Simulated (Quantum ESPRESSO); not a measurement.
# Rb₃Sb seen along its three axes

Rb₃Sb, hexagonal, space group P6₃/mmc (No. 194); a = 6.268 Å and c = 11.116 Å. This is the relaxed structure, by PBEsol in Quantum ESPRESSO.

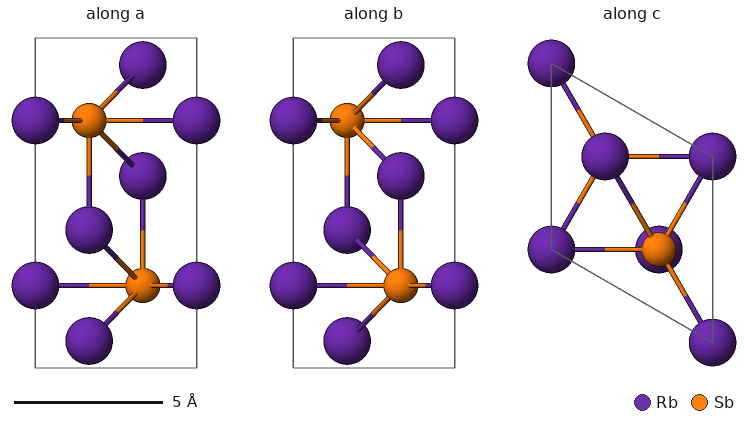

Down c the outline of the cell is a rhombus with angles of 60° and 120°, 6.27 Å on a side. The other two views show the cell's height c = 11.12 Å.

Atoms that lie behind one another merge in such a view: the 14 balls drawn show at 10 places down a, 10 places down b and 6 places down c.

The structure is taken as given: this run doesn't tell whether it is the form that the compound takes at room conditions.

The run (Quantum ESPRESSO's pw.x, cell relaxation, PBEsol, Rb3Sb, 8 atoms, k-mesh 6×6×4, cutoff 612.3 eV) took 21 min on 4 MPI ranks of Arm Neoverse V1, shared host.

[This study's Quantum ESPRESSO runs used version 7.5.]
